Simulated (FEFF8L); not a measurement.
# Fine structure above the Cu K edge of V₂CuO₆

V₂CuO₆, triclinic, space group P1̄ (No. 2), with a = 3.654 Å, b = 4.968 Å, c = 6.796 Å, α = 76.7°, β = 85.4° and γ = 74.0°. The EXAFS of the Cu atoms was computed with FEFF from the structure: scattering paths within 5 Å, amplitude factor 1. Left: the oscillations, weighted by k². Right: the size of their Fourier transform over k from 3 to 14.5 1/Å. Ticks at the foot mark the neighbours' distances.

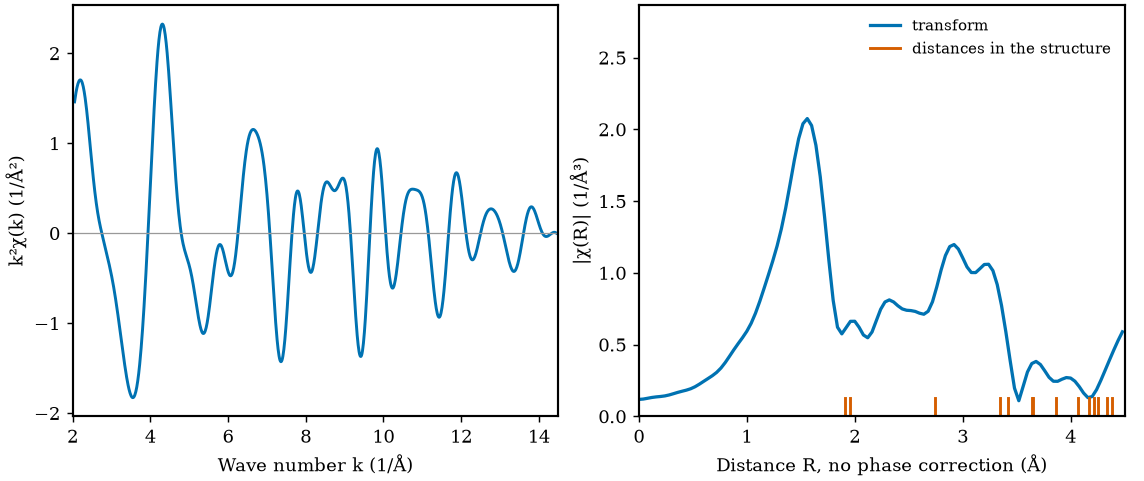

The transform's highest peak stands at 1.56 Å, 0.37 Å short of the nearest shell (two O at 1.91 Å and two O at 1.95 Å): without a phase correction peaks appear at too small a distance. Farther out follow two O at 2.74 Å, four V at 3.34 Å and two O at 3.42 Å. The curves are for 20 K; the thermal damping follows a Debye model with 630 K, an assumed value. One Debye temperature serves for all pairs, so stiff bonds are damped too much and soft ones too little. The cell is a computed one, so distances may differ a little from measured ones.

Run time: 27 s on 1 thread of Arm Neoverse V1, shared host (FEFF8L, EXAFS paths, V2CuO6, core hole full).
